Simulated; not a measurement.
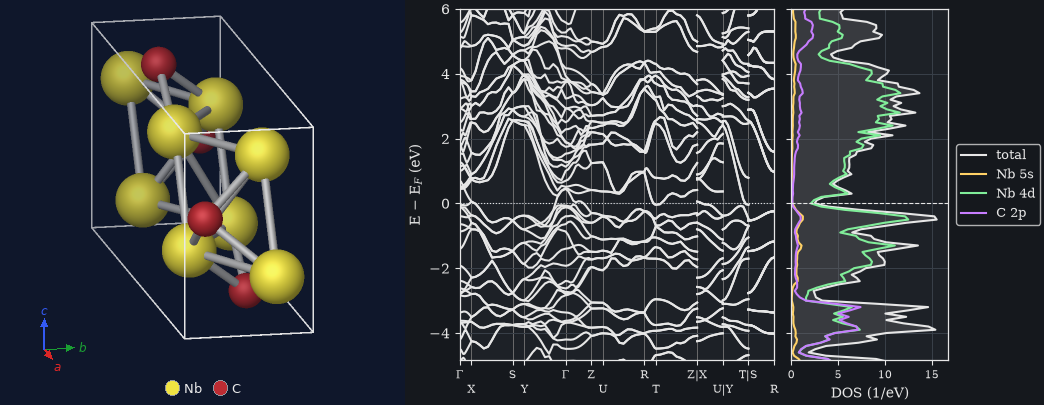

Band structure and density of states, beside the structure. Energies are counted from the Fermi level. The partial curves are projected on Löwdin-orthogonalised atomic shells.

Calculation on Nb₂C, space group Pnma, 12 atoms in the cell.

Method: DFT LDA, scalar-relativistic, plane waves, PAW, no spin polarisation, 4×12×8 k mesh.

> Metal, semiconductor or insulator?

A metal: bands cross the Fermi level along this path.

The atoms aren't at rest in this cell (largest force 0.3 eV/Å), so the relaxed material can differ. The cell is at −10 GPa in this functional.

Cost: the LDA single point behind this (12 atoms in its input) needed 4.6 min of wall time on one thread of Arm Neoverse V2, with a peak memory of 1.6 GiB. The host was shared with other jobs. The program was a development build.
